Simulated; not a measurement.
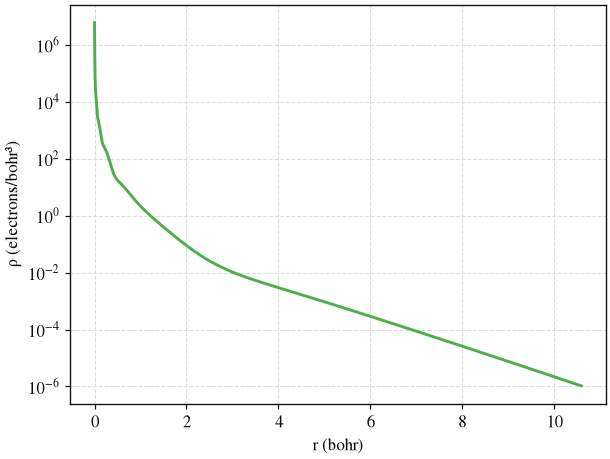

The electron density ρ(r) on a logarithmic scale. The density falls from 6.0×10⁶ electrons/bohr³ at the inner end (r = 0.00049 bohr) to 0.001 at r = 4.95 bohr, a common measure of the size of an atom or ion. The highest occupied orbital, 7s (⟨r⟩ = 3.76 bohr, −4.15 eV), is also the most diffuse and sets the fall-off far out: over the last part drawn ln ρ falls by 1.2 per bohr, against 2√(−2ε) = 1.1 for the pure exponential. The steps in the slope mark the shells; the radial density has its minima at 0.015, 0.063, 0.18 and 0.52 bohr.

**Run report: No, atomic calculation**

Atomic nobelium (No) in the configuration [Rn] 5f14 7s2. Computed at this level: Dirac Kohn-Sham, PBE, spin-unpolarised, spherical densities, point nucleus (the in-house radial solver).

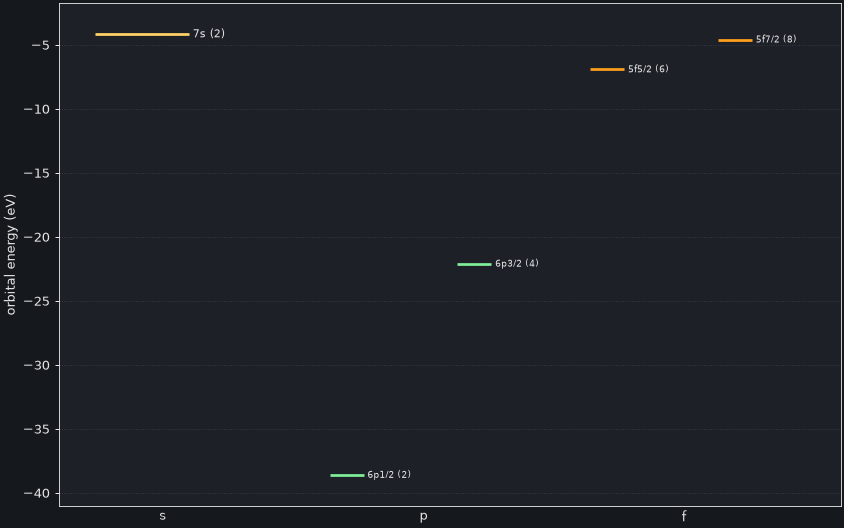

The outer levels are drawn by angular momentum (occupations in brackets, the lower j at the left of each column). The highest occupied level is 7s at −4.15 eV. From the top down the occupied levels run 7s (−4.15 eV), 5f7/2 (−4.59 eV), 5f5/2 (−6.91 eV), 6p3/2 (−22.1 eV), 6p1/2 (−38.6 eV). Spin-orbit splittings: 5f 2.33 eV, 6p 16.5 eV. The measured ionisation energy (NIST) is 6.63 eV; minus the highest level, 4.15 eV, lies 37 % below it, as is usual for a semilocal functional, whose potential decays too fast.

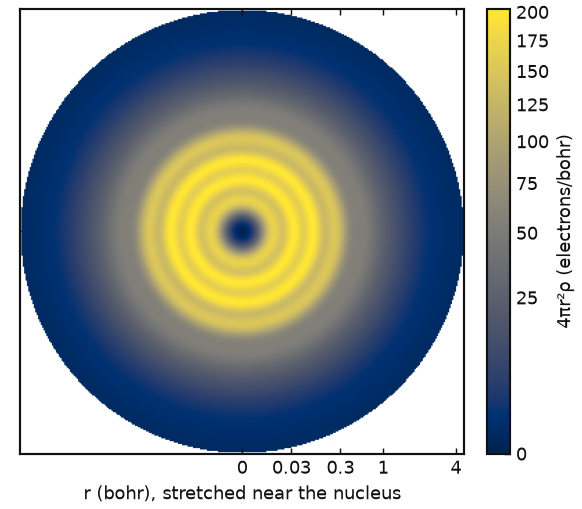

The radial density 4πr²ρ as a disc about the nucleus, with the radius drawn as r to the power 0.3. There are 5 maxima, at r = 0.00707, 0.0359, 0.102, 0.247 and 0.549 bohr, parted by minima at 0.0155, 0.0633, 0.178 and 0.519 bohr, inside which lie 2.1, 10.7, 30.3 and 64.5 electrons. The outermost maximum rises little above the minimum before it. The configuration has 7 principal shells, so not every shell has a maximum of its own.

Input and output of the run follow.

### Input file
```
Z 102
configuration [Rn] 5f14 7s2
relativity Dirac
functional pbe,pbe
spin unpolarised
j_filling energy
nucleus point
c 137.035999084
```

Energies in input and log are in hartree, lengths in bohr.

Launched within a batch (the task file carries these settings):
```bash
python <driver script> task.json out
```

### Log
```
1s1/2   1   2.0000       -5512.36621197
2s1/2   1   2.0000       -1072.19814532
2p1/2   1   2.0000       -1036.32606377
2p3/2   1   4.0000        -797.45986125
3s1/2   1   2.0000        -279.01777351
3p1/2   1   2.0000        -262.88781109
3p3/2   1   4.0000        -206.36392257
3d3/2   1   4.0000        -182.25660338
3d5/2   1   6.0000        -171.60087300
4s1/2   1   2.0000         -75.03752635
4p1/2   1   2.0000         -67.59026791
4p3/2   1   4.0000         -52.10927544
4d3/2   1   4.0000         -40.73436332
4d5/2   1   6.0000         -38.02689784
4f5/2   1   6.0000         -23.03751288
4f7/2   1   8.0000         -22.27655302
5s1/2   1   2.0000         -17.31012424
5p1/2   1   2.0000         -14.21648040
5p3/2   1   4.0000         -10.14185421
5d3/2   1   4.0000          -5.71316277
5d5/2   1   6.0000          -5.11726282
5f5/2   1   6.0000          -0.25411406
5f7/2   1   8.0000          -0.16853162
6s1/2   1   2.0000          -2.33667544
6p1/2   1   2.0000          -1.41853069
6p3/2   1   4.0000          -0.81218083
7s1/2   1   2.0000          -0.15250071
Etot -36812.06599568465
Ekin 48536.82958301878
Encl -98285.34567264031
Eh 13520.672037560176
Exc -584.2219436232965
err 5.41085351558675e-09
it 17
```

### Orbitals

```
orbital  occupation  energy (eV)  ⟨r⟩ (bohr)  outer maximum (bohr)
     1s           2    −149999.1     0.01157               0.00659
     2s           2     −29176.0     0.04770                0.0410
  2p1/2           2     −28199.9     0.03802                0.0283
  2p3/2           4     −21700.0     0.04974                0.0386
     3s           2      −7592.5      0.1251                 0.117
  3p1/2           2      −7153.5      0.1168                 0.107
  3p3/2           4      −5615.4      0.1377                 0.128
  3d3/2           4      −4959.5      0.1180                0.0973
  3d5/2           6      −4669.5      0.1240                 0.102
     4s           2      −2041.9      0.2695                 0.259
  4p1/2           2      −1839.2      0.2665                 0.254
  4p3/2           4      −1418.0      0.3060                 0.292
  4d3/2           4      −1108.4      0.2991                 0.278
  4d5/2           6      −1034.8      0.3103                 0.289
  4f5/2           6     −626.883      0.2921                 0.240
  4f7/2           8     −606.176      0.2974                 0.244
     5s           2     −471.032      0.5454                 0.524
  5p1/2           2     −386.850      0.5611                 0.534
  5p3/2           4     −275.974      0.6439                 0.609
  5d3/2           4     −155.463      0.7008                 0.642
  5d5/2           6     −139.248      0.7289                 0.666
     6s           2      −63.584       1.207                  1.10
  6p1/2           2      −38.600       1.349                  1.19
  6p3/2           4      −22.101       1.656                  1.42
  5f5/2           6       −6.915       1.039                 0.778
  5f7/2           8       −4.586       1.088                 0.795
     7s           2       −4.150       3.759                  3.11
```

### Results in brief

| quantity | value |
| --- | --- |
| outcome | converged |
| total energy | −36812.0660 hartree |
| kinetic energy | 48536.8296 hartree |
| electron–nucleus energy | −98285.3457 hartree |
| Hartree energy | 13520.6720 hartree |
| exchange–correlation energy | −584.221944 hartree |
| radius at density 0.001 e/bohr³ | 4.95 bohr |
| SCF iterations | 17 |
| hardware | 1 thread of Arm Neoverse V2, 23 GiB of memory available, shared host |

Time and hardware: the run behind this needed 0.23 s on one thread of Arm Neoverse V2. The machine was shared with other jobs, which can slow a run.
